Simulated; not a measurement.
# Band structures of WS₂ and WTe₂

WS₂ and WTe₂ in single layers of one structure, both computed with PBEsol and spin–orbit coupling. They differ in one element alone, S and Te, which stand in one column of the periodic table. Each panel has its zero at its own valence-band top.

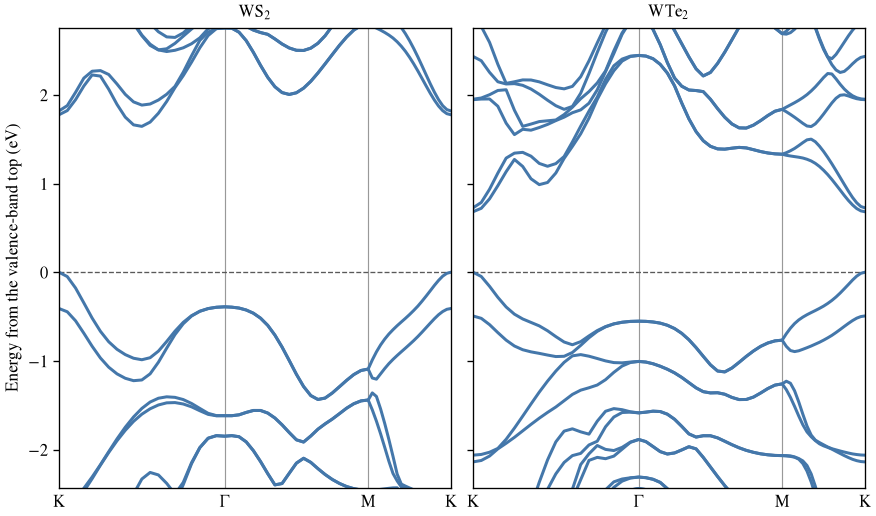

| compound | a (Å) | gap on the path (eV) | kind | valence top | conduction bottom |
| --- | --- | --- | --- | --- | --- |
| WS₂ | 3.12 | 1.65 | indirect | K | between Γ and K (about 50 % of the way from Γ) |
| WTe₂ | 3.56 | 0.68 | direct | K | K |

From WS₂ to WTe₂ the gap falls, from 1.65 to 0.68 eV. WS₂ is indirect and WTe₂ is direct. Spin–orbit coupling is included.

What the underlying runs cost (SCF and bands, PBEsol, spin-orbit, 3 atoms, k-mesh 12×12×1, cutoff 420 eV), all on 2 threads of Arm Neoverse V2, shared host:

| formula | wall time |
| --- | --- |
| WS2 | 64 s |
| Te2W | 2.7 min |
